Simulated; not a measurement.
**Phonon-limited resistivity of HfB2 (P6/mmm)**

How good a conductor is HfB2 (P6/mmm) when only phonons scatter, and how much computing does the answer need?

Method: DFT PBE, scalar-relativistic, plane waves, PAW; PAW set soft_1.

### 1. Set-up

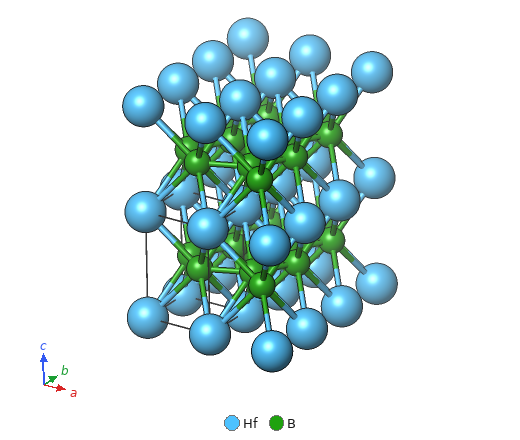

Start, viewed slightly off an axis; hafnium blue, boron green. 2×3×2 cells are drawn. Some periodic images of atoms are drawn too.

### 2. Relaxing cell and atoms

Lattice constant and positions set the bands and the force constants, so the cell is relaxed first.

The input, input.yaml:

```yaml
crystal:
  lattice:
    - [3.14, 0.0, 0.0]
    - [-1.57, 2.7193197679, 0.0]
    - [0.0, 0.0, 3.48]
  atoms:
    - { symbol: Hf, position: [0.0, 0.0, 0.0] }
    - { symbol: B, position: [0.3333333333, 0.6666666667, 0.5] }
    - { symbol: B, position: [0.6666666667, 0.3333333333, 0.5] }
kpoints:
  mp_grid: { grid: [12, 12, 8] }
hamiltonian:
  xc: pbe
  pseudopotentials: { kind: paw, paw: { folder: soft_1 } }
scf:
  occupations: { method: gaussian, width: 0.1 }
output:
  forces: true
  stress: true
  eigenvalues: true
relax:
  adjacent_minimum: "off"
  f_tol: 0.005
  max_steps: 80
  cell: { stress_tol: 0.05 }
```

Started as:

```console
> dft run input.yaml --threads 4 --pin off --max-ram 12288MiB --backend cpu --events-out ev --progress --plain --runs-dir out
```

Numbers of over 12 decimals in the logs are rounded to 6 here.

What it wrote:

```text
Engine: dft, aarch64-unknown-linux-gnu
Pseudopotentials: kind: paw
Pseudopotential: Hf, paw, valence charge 26, recommended cutoff 420 eV (normal), soft_1/Hf.paw
Pseudopotential: B, paw, valence charge 3, recommended cutoff 420 eV (normal), soft_1/B.paw
Functional definition: PBE
  parameter kappa = 0.804
  parameter beta = 0.066725
  exchange = pbe_x(kappa = kappa, mu = beta*pi^2/3)
  correlation = pbe_c(beta = beta)
Crystal: 3 atoms, lattice volume = 29.715 Å³
Basis set: ecut = 420 eV, 563 PW (Γ), exchange–correlation on 48×48×48 points (8 copies of the dense FFT grid, shifted against one another)
Bands: 20, of which v1, the nominal top of the filled ones, is band 16 counted from 1 (15 counted from 0)
Symmetry: 24 space group operations
Space group: P6/mmm (ITA 191), of the structure as read, at distance tolerance 3.1e-5 Å
k-points: 95 of 1152
Non-local potential: Hf, projectors of the file, l = 0: 3, l = 1: 2, l = 2: 2, l = 3: 3
Non-local potential: B, projectors of the file, l = 0: 2, l = 1: 2, l = 2: 1
PAW form: soft (Blöchl's): semilocal exchange-correlation on the pseudo side does not see the compensation charge
PAW one-centre angular grid: Hf, 590 points (default); XC on 64 Gauss nodes
PAW one-centre angular grid: B, 110 points (default); XC on 64 Gauss nodes
Initial density: superposition of atomic densities (chi_scale 0.1, normalization cell, long waves kept (reshape's long-wave potential 0.00 eV rms))
Initial wavefunctions: pseudopotential atomic-orbital guess
Functional: x = pbe(κ = 0.804, μ = 0.219515), c = pbe(β = 0.066725)
SCF iter   1: F=—  HF=-16037.753435 eV  |F-HF|=—  |Δ(HF+E_count)|=         —  Δρ=6.71e-2  dr2=2.16e0  ethr=3.10e-3  ⟨swp⟩=4.5  Hψ=7563  notcnv=0
preconditioner: auto → none  [insulator: Δε(μ)=0.290 eV  Ē_g=16.654 eV  σ=0.100 eV  W_gap=0.65  n_scr=8 (ndim 8)  ℏωp=37.3 eV  f_vac=0.000  D(μ)=0.24/eV (n_scr^D=0)  ε∞_Penn≈6.0]
SCF iter   2: F=—  HF=-16037.171275 eV  |F-HF|=—  |Δ(HF+E_count)|=   5.82e-1  Δρ=2.66e-2  dr2=3.12e-1  ethr=3.10e-3  ⟨swp⟩=3.0  Hψ=4608  notcnv=0  defer=2
SCF iter   3: F=—  HF=-16037.063929 eV  |F-HF|=—  |Δ(HF+E_count)|=   1.07e-1  Δρ=1.13e-2  dr2=1.75e-2  ethr=9.76e-4  ⟨swp⟩=2.2  Hψ=4139  notcnv=0  defer=1
SCF iter   4: F=—  HF=-16037.064225 eV  |F-HF|=—  |Δ(HF+E_count)|=   2.97e-4  Δρ=3.78e-3  dr2=1.61e-3  ethr=5.45e-5  ⟨swp⟩=2.3  Hψ=3964  notcnv=0  defer=1
SCF iter   5: F=—  HF=-16037.064682 eV  |F-HF|=—  |Δ(HF+E_count)|=   4.57e-4  Δρ=4.72e-4  dr2=3.47e-5  ethr=5.03e-6  ⟨swp⟩=2.4  Hψ=3092  notcnv=0  defer=1
SCF iter   6: F=—  HF=-16037.064676 eV  |F-HF|=—  |Δ(HF+E_count)|=   5.65e-6  Δρ=1.11e-4  dr2=1.48e-6  ethr=1.08e-7  ⟨swp⟩=2.0  Hψ=3431  notcnv=0  defer=1
SCF iter   7: F=—  HF=-16037.064684 eV  |F-HF|=—  |Δ(HF+E_count)|=   7.55e-6  Δρ=2.83e-5  dr2=2.62e-7  ethr=3.13e-10  ⟨swp⟩=6.9  Hψ=10201  notcnv=0
SCF iter   8: F=-16037.064684 eV  HF=-16037.064684 eV  |F-HF|=6.35e-9  |Δ(HF+E_count)|=   9.11e-8  Δρ=5.58e-6  dr2=8.20e-9  ethr=3.13e-10  ⟨swp⟩=4.5  Hψ=6759  notcnv=0
SCF 1 converged in 8 iterations: F = -16037.064684 eV  dr2 = 8.20e-9
  greatest PAW one-centre occupation: 0.998 electrons in one spin orbital (limit 2), on the Hf atom at site 0 (counted from 0), in its partial waves of l = 0
relax step   1: F+E_penalty+E_count = -16037.06468368 eV  Δ(F+E_penalty+E_count) = +0.000e0 eV  max|allowed force component| = 1.049e-16 eV/Å  Δτ_max = 0.0000 Å  P = +1.320 GPa  Ω = 29.715 Å³  (8 SCF iters, dr2 threshold 1.00e-7 eV, accepted)
Crystal: 3 atoms, lattice volume = 29.938 Å³
Initial density: handed on by an earlier stage of this run
Initial wavefunctions: those handed on with the density
iter 1 solved again at ethr=9.43e-7 eV; its pass at ethr=3.10e-3 eV (dr2=3.02e-4 eV) is discarded
SCF iter   1: F=—  HF=-16037.065037 eV  |F-HF|=—  |Δ(HF+E_count)|=         —  Δρ=7.96e-4  dr2=3.16e-4  ethr=9.43e-7  ⟨swp⟩=2.0  Hψ=10496  notcnv=0
preconditioner: auto → none  [insulator: Δε(μ)=0.167 eV  Ē_g=17.454 eV  σ=0.100 eV  W_gap=0.55  n_scr=8 (ndim 8)  ℏωp=37.2 eV  f_vac=0.000  D(μ)=0.14/eV (n_scr^D=0)  ε∞_Penn≈5.5]
SCF iter   2: F=—  HF=-16037.064964 eV  |F-HF|=—  |Δ(HF+E_count)|=   7.24e-5  Δρ=3.30e-4  dr2=5.53e-5  ethr=9.43e-7  ⟨swp⟩=2.0  Hψ=3238  notcnv=0
SCF iter   3: F=—  HF=-16037.064952 eV  |F-HF|=—  |Δ(HF+E_count)|=   1.28e-5  Δρ=1.35e-4  dr2=2.30e-6  ethr=1.73e-7  ⟨swp⟩=2.0  Hψ=3058  notcnv=0
SCF iter   4: F=-16037.064952 eV  HF=-16037.064952 eV  |F-HF|=3.07e-7  |Δ(HF+E_count)|=   1.50e-7  Δρ=4.17e-5  dr2=2.71e-7  ethr=9.37e-10  ⟨swp⟩=6.1  Hψ=9597  notcnv=0
SCF 2 converged in 4 iterations: F = -16037.064952 eV  dr2 = 2.71e-7
relax step   2: F+E_penalty+E_count = -16037.06495158 eV  Δ(F+E_penalty+E_count) = -2.679e-4 eV  max|allowed force component| = 1.234e-17 eV/Å  Δτ_max = 0.0000 Å  P = -0.489 GPa  Ω = 29.938 Å³  energy of the carried Pulay correction = -1.822e-4 eV  (4 SCF iters, dr2 threshold 3.00e-7 eV, accepted)
Crystal: 3 atoms, lattice volume = 29.884 Å³
iter 1 solved again at ethr=5.95e-8 eV; its pass at ethr=3.10e-3 eV (dr2=1.90e-5 eV) is discarded
SCF iter   1: F=—  HF=-16037.065213 eV  |F-HF|=—  |Δ(HF+E_count)|=         —  Δρ=3.02e-4  dr2=2.40e-5  ethr=5.95e-8  ⟨swp⟩=2.5  Hψ=10444  notcnv=0
preconditioner: auto → none  [insulator: Δε(μ)=0.161 eV  Ē_g=17.447 eV  σ=0.100 eV  W_gap=0.54  n_scr=8 (ndim 8)  ℏωp=37.2 eV  f_vac=0.000  D(μ)=0.14/eV (n_scr^D=0)  ε∞_Penn≈5.5]
SCF iter   2: F=—  HF=-16037.065214 eV  |F-HF|=—  |Δ(HF+E_count)|=   4.36e-7  Δρ=1.26e-4  dr2=3.15e-6  ethr=5.95e-8  ⟨swp⟩=2.0  Hψ=3315  notcnv=0
SCF iter   3: F=—  HF=-16037.065213 eV  |F-HF|=—  |Δ(HF+E_count)|=   7.23e-7  Δρ=5.98e-5  dr2=7.46e-7  ethr=9.84e-9  ⟨swp⟩=2.0  Hψ=3141  notcnv=0
SCF iter   4: F=-16037.065213 eV  HF=-16037.065213 eV  |F-HF|=1.98e-9  |Δ(HF+E_count)|=   2.48e-7  Δρ=1.95e-5  dr2=2.99e-8  ethr=9.37e-10  ⟨swp⟩=5.7  Hψ=9262  notcnv=0
SCF 3 converged in 4 iterations: F = -16037.065213 eV  dr2 = 2.99e-8
relax step   3: F+E_penalty+E_count = -16037.06521255 eV  Δ(F+E_penalty+E_count) = -2.610e-4 eV  max|allowed force component| = 2.405e-16 eV/Å  Δτ_max = 0.0000 Å  P = -0.105 GPa  Ω = 29.884 Å³  energy of the carried Pulay correction = -1.430e-4 eV  (4 SCF iters, dr2 threshold 3.00e-7 eV, accepted)
[...]
relax step   4: F+E_penalty+E_count = -16037.06523898 eV  Δ(F+E_penalty+E_count) = -2.643e-5 eV  max|allowed force component| = 4.934e-17 eV/Å  Δτ_max = 0.0000 Å  P = +0.001 GPa  Ω = 29.873 Å³  energy of the carried Pulay correction = -1.321e-4 eV  (3 SCF iters, dr2 threshold 9.62e-8 eV, accepted)
Initial wavefunctions: pseudopotential atomic-orbital guess (no wavefunctions were taken with the density)
iter 1 solved again at ethr=4.72e-9 eV; its pass at ethr=3.10e-3 eV (dr2=1.51e-6 eV) is discarded
SCF iter   1: F=—  HF=-16037.065352 eV  |F-HF|=—  |Δ(HF+E_count)|=         —  Δρ=1.65e-4  dr2=2.45e-7  ethr=4.72e-9  ⟨swp⟩=4.0  Hψ=14624  notcnv=0
SCF iter   2: F=—  HF=-16037.065373 eV  |F-HF|=—  |Δ(HF+E_count)|=   2.10e-5  Δρ=8.29e-5  dr2=8.33e-8  ethr=7.66e-10  ⟨swp⟩=2.0  Hψ=3420  notcnv=0
SCF iter   3: F=—  HF=-16037.065376 eV  |F-HF|=—  |Δ(HF+E_count)|=   3.05e-6  Δρ=3.93e-5  dr2=1.91e-8  ethr=2.60e-10  ⟨swp⟩=2.0  Hψ=3320  notcnv=0
SCF iter   4: F=—  HF=-16037.065377 eV  |F-HF|=—  |Δ(HF+E_count)|=   8.80e-7  Δρ=4.17e-6  dr2=2.59e-10  ethr=5.96e-11  ⟨swp⟩=2.0  Hψ=3039  notcnv=0
SCF iter   5: F=-16037.065377 eV  HF=-16037.065377 eV  |F-HF|=3.07e-10  |Δ(HF+E_count)|=   9.60e-9  Δρ=7.88e-7  dr2=1.81e-11  ethr=1.00e-12  ⟨swp⟩=6.6  Hψ=10034  notcnv=0
SCF 5 converged in 5 iterations: F = -16037.065377 eV  dr2 = 1.81e-11
relax step   5: F+E_penalty+E_count = -16037.06537731 eV  Δ(F+E_penalty+E_count) = -1.383e-4 eV  max|allowed force component| = 3.701e-17 eV/Å  Δτ_max = 0.0000 Å  P = +0.007 GPa  Ω = 29.873 Å³  stress off target by 7.81e-3 GPa  SCF on the basis re-selected at this cell (its energy is not comparable with the rows above)  (5 SCF iters)
basis re-selected at this cell: Δ(F+E_penalty+E_count) = -1.383e-4 eV, ΔP = +0.006 GPa vs the last step (what re-selecting the basis moved, of the pressure what is left beyond the Pulay correction that the steps carried, after the strain that the cell walked since its last selection, with what the two solves' SCF thresholds leave and, on support functions, any second-order correction that the steps lacked; it is no m [...]
SCF converged after 5 iterations
Free energy (F): -16037.065377 eV
Harris-Foulkes:  -16037.065377 eV  (|F-HF|=3.07e-10)
Internal energy: -16037.064681 eV  (E = F + TS)
E sigma→0 (E₀):  -16037.065029 eV
Entropy (-TS):   -0.000696 eV (-0.232 meV/atom)
Fermi energy:    19.038526 eV
--- Per-component energies (eV) ---
  E_band       = 82.317239
  E_kinetic    = 510.617752
  E_local      = -6530.548490  (includes V_loc(G=0)·N_el)
  E_nonlocal   = 75.129793
  E_hartree    = 3214.149377
  E_xc         = -334.390982
  E_vxc        = -335.224684  (∫ρ·V_xc dr)
  E_paw        = -7854.460479  (= ΣΔE_a)
  E_vpaw       = -65.956003  (= ΣTr[D̂ρ^β])
  E_aug_tail   = 0.000111  (compensation charges beyond the density's cutoff)
  E_ewald      = -5117.561764
  E_smearing   = -0.000696  (= −TS)
  E_closure    = 0.000000  (closes the sum)
  Σ components = -16037.065377   (vs F -16037.065377, Δ=0.00e0)
--- Forces (eV/Å), atoms counted from 1 ---
  atom   1  Hf     0.00000000    -0.00000000     0.00000000
  atom   2  B      0.00000000     0.00000000     0.00000000
  atom   3  B      0.00000000     0.00000000     0.00000000
  max |Σ_I F_I| component: 5.55e-17 eV/Å
--- Stress (GPa, compression-positive) ---
        0.007815       0.000000       0.000000
       -0.000000       0.007815       0.000000
        0.000000       0.000000       0.006446
  P = ⅓ Tr σ = 0.0074 GPa (0.074 kbar)
--- Band table (eV; the first three rows and the last of 95) ---
  k-point 0: bands = [... 12 lower, 16.0718, 16.1902, 16.1902, 16.3244, 23.0580, 23.0580, 23.6705, 23.6705]
  k-point 1: bands = [... 12 lower, 14.5855, 16.3492, 16.3492, 17.7278, 21.7424, 21.7424, 23.1631, 23.1631]
  k-point 2: bands = [... 12 lower, 12.9501, 16.8081, 16.8081, 19.2141, 20.4649, 20.4649, 21.9914, 21.9914]
  k-point 94: bands = [... 12 lower, 10.0003, 13.5806, 15.9145, 15.9145, 23.4703, 24.4632, 25.9254, 25.9254]
--- Relaxed structure (4 steps of the walk, 4 accepted, 1 SCFs on fresh bases) ---
  F+E_penalty+E_count = -16037.06537731 eV   max|allowed force component| = 3.701e-17 eV/Å   (the final SCF, on the basis selected at the relaxed cell)
  cell:  # Å, volume = 29.8730 Å³
    - [3.143980, 0.0, 0.0]
    - [-1.571990, 2.722767, 0.0]
    - [0.0, 0.0, 3.489709]
  atoms:
    - { symbol: Hf, position: [0, 0, 0.0] }
    - { symbol: B, position: [0.333333, 0.666667, 0.500000] }
    - { symbol: B, position: [0.666667, 0.333333, 0.500000] }
```

Run time: 4.6 s. Hardware: 4 threads of Arm Neoverse V1, shared host; peak memory 0.37 GiB.

The steps of the relaxation:

| step | energy less that of the first step (eV) | largest force component (eV/Å) | pressure (GPa) | volume (Å³) |
| --- | --- | --- | --- | --- |
| 1 | 0.0000 | 0.0000 | 1.32 | 29.71 |
| 2 | -0.0003 | 0.0000 | -0.49 | 29.94 |
| 3 | -0.0005 | 0.0000 | -0.11 | 29.88 |
| 4 | -0.0006 | 0.0000 | 0.00 | 29.87 |
| 5* | -0.0007 | 0.0000 | 0.01 | 29.87 |

Relaxation steps marked * repeat the geometry before them on a plane-wave basis chosen anew for their cell, so energy and pressure can jump there.

The run keeps the 24 symmetry operations that it works with, so distortions that break them were not tested.

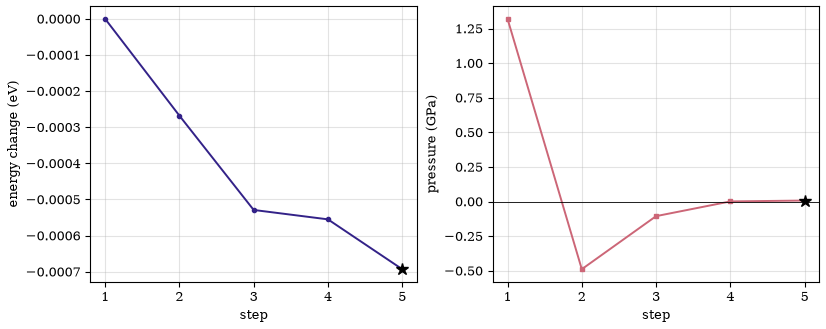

Energy and pressure along the relaxation. Stars mark steps on a basis chosen anew.

| conventional cell, symmetrised | before | after | change |
| --- | --- | --- | --- |
| a (Å) | 3.140 | 3.144 | +0.1 % |
| b (Å) | 3.140 | 3.144 | +0.1 % |
| c (Å) | 3.480 | 3.490 | +0.3 % |
| volume (Å³/atom) | 9.90 | 9.96 | +0.5 % |

Final coordinates:

```
Hf B
1.0
     3.14398    0.00000    0.00000
    -1.57199    2.72277    0.00000
     0.00000    0.00000    3.48971
Hf B
1 2
Direct
  0.00000 0.00000 0.00000
  0.33333 0.66667 0.50000
  0.66667 0.33333 0.50000
```

This step gave:

```yaml
pressure: 0.007359 GPa
volume_per_atom: 9.958 Å³/atom
metallic_on_mesh: yes
gap_on_the_k_mesh: 0 eV
```

The largest force is now zero by symmetry and the largest stress component 0.0078 GPa.

### 3. Relaxing tightly for phonons

No force is left; the cell is relaxed once more with another smearing and tight thresholds.

The input, input.yaml:

```yaml
crystal:
  lattice:
    - [3.1439804405, 0.0, 0.0]
    - [-1.5719902202, 2.7227669305, 0.0]
    - [0.0, 0.0, 3.48970932]
  atoms:
    - { symbol: Hf, position: [0.0, 0.0, 0.0] }
    - { symbol: B, position: [0.3333333333, 0.6666666667, 0.5] }
    - { symbol: B, position: [0.6666666667, 0.3333333333, 0.5] }
kpoints:
  mp_grid: { grid: [12, 12, 8] }
hamiltonian:
  xc: pbe
  pseudopotentials: { kind: paw, paw: { folder: soft_1 } }
scf:
  occupations: { method: methfessel_paxton, width: 0.2 }
output:
  forces: true
  stress: true
  eigenvalues: true
  write_density: true
  write_potential: true
  elf: true
  volumetric_format: npy
relax:
  adjacent_minimum: "off"
  f_tol: 0.001
  max_steps: 60
  cell: { stress_tol: 0.01 }
```

What it wrote:

```text
[the first part of the log is left out]
  E_vxc        = -335.223625  (∫ρ·V_xc dr)
  E_paw        = -7854.459784  (= ΣΔE_a)
  E_vpaw       = -65.954321  (= ΣTr[D̂ρ^β])
  E_aug_tail   = 0.000111  (compensation charges beyond the density's cutoff)
  E_ewald      = -5117.491821
  E_smearing   = 0.000560  (= −TS)
  E_closure    = -0.000000  (closes the sum)
  Σ components = -16037.064834   (vs F -16037.064834, Δ=0.00e0)
[...]
--- Stress (GPa, compression-positive) ---
       -0.001753       0.000000      -0.000000
        0.000000      -0.001753      -0.000000
       -0.000000      -0.000000      -0.000619
  P = ⅓ Tr σ = -0.0014 GPa (-0.014 kbar)
--- Band table (eV; the first three rows and the last of 95) ---
[...]
--- Relaxed structure (3 steps of the walk, 3 accepted, 1 SCFs on fresh bases) ---
[...]
cell:  # Å, volume = 29.8739 Å³
    - [3.143912, -2.886699176680563e-11, 0]
    - [-1.571956, 2.722708, 0]
    - [0, 0, 3.489959]
  atoms:
    - { symbol: Hf, position: [0, 0, 0] }
    - { symbol: B, position: [0.333333, 0.666667, 0.500000] }
    - { symbol: B, position: [0.666667, 0.333333, 0.500000] }
```

Elapsed: 3.9 s, on 4 threads; peak memory 0.37 GiB.

Little changed from the start: no atom moved by 0.005 Å and no cell edge by 0.1 %.

Numbers from this step:

* pressure: -0.001375 GPa

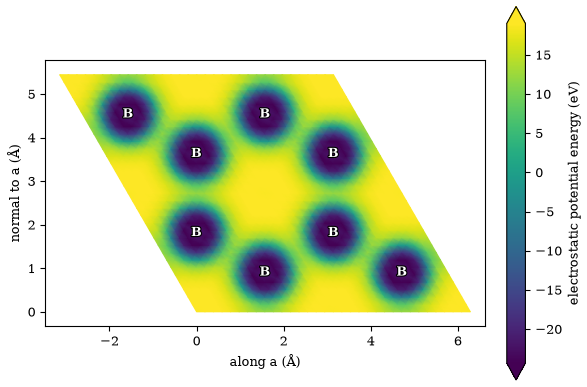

Electrostatic potential energy in the ab plane at fractional z = 0.500, with atoms of B within 0.2 Å of it. With pseudopotentials it is smooth inside the atoms' cores, unlike the true potential.

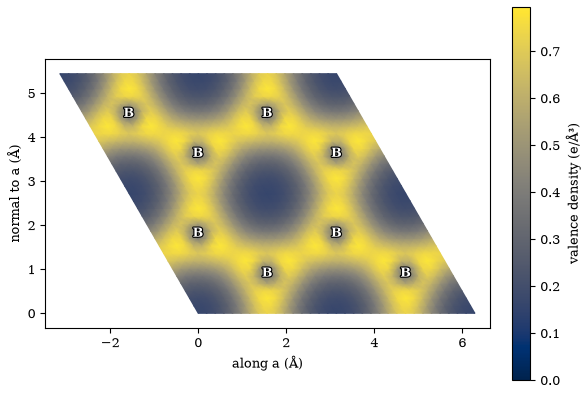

Valence density in the ab plane at fractional z = 0.500, with atoms of B within 0.2 Å of it. It is the smooth field of the valence electrons, not physical close to the nuclei.

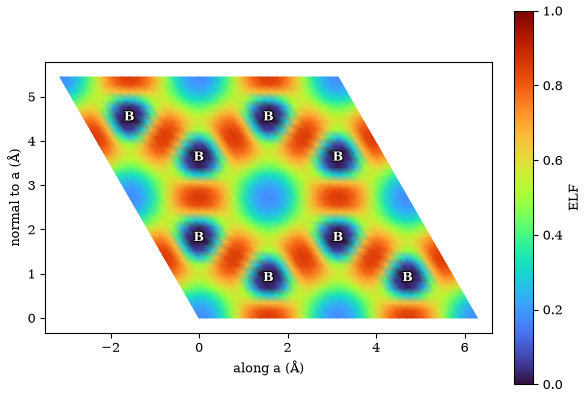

ELF in the ab plane at fractional z = 0.500, with atoms of B within 0.2 Å of it. It is the smooth field of the valence electrons, not physical close to the nuclei.

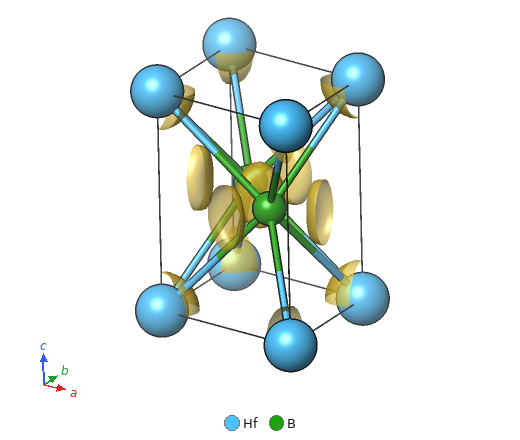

Surface of ELF = 0.78.

The largest force is now zero by symmetry and the largest stress component 0.0018 GPa, small enough for phonons.

(Continued in part 2 of 4.)

[Logs are printed without paths, hosts, clocks, repeated set-up lines and the standing remarks that a program may print on its own settings, such as how far it seeks lower states.]

[Hosts, paths, dates, database ids (printed as entryN), source tags and the programs' standing remarks are cut or masked in the printed files.]
